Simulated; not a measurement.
# AlN: vibrational heat capacity

AlN in the cubic space group F4̄3m, a = 4.342 Å. The phonons behind the curve were computed with LDA by density-functional perturbation theory on 4 × 4 × 4 wavevectors, at the computed lattice constants.

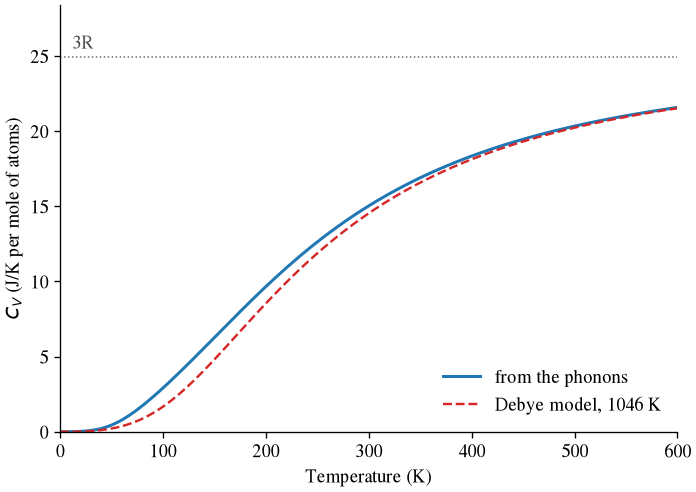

At 300 K the heat capacity is 15.0 J/K per mole of atoms, 60 % of the classical 3R = 24.9. Half of 3R is reached at 247 K. The highest phonon frequency is 902 cm⁻¹, which corresponds to 1298 K: far below that temperature the stiffest modes are hardly excited. The dashed line is a Debye model with 1046 K, taken from the second moment of the spectrum. It departs most near 135 K, where it is 1.5 J/K lower than the sum over the computed modes. The calculation is harmonic and at constant volume, so a measured heat capacity at constant pressure lies somewhat higher at high temperature.

This is not the usual form of AlN, which has the space group P6₃mc.

The run (DFPT phonons, LDA, AlN, 2 atoms, k-mesh 8×8×8, cutoff 420 eV, q-mesh 4×4×4) took 9.8 s on 4 threads of AMD EPYC 9R14 (Zen 4), shared host.
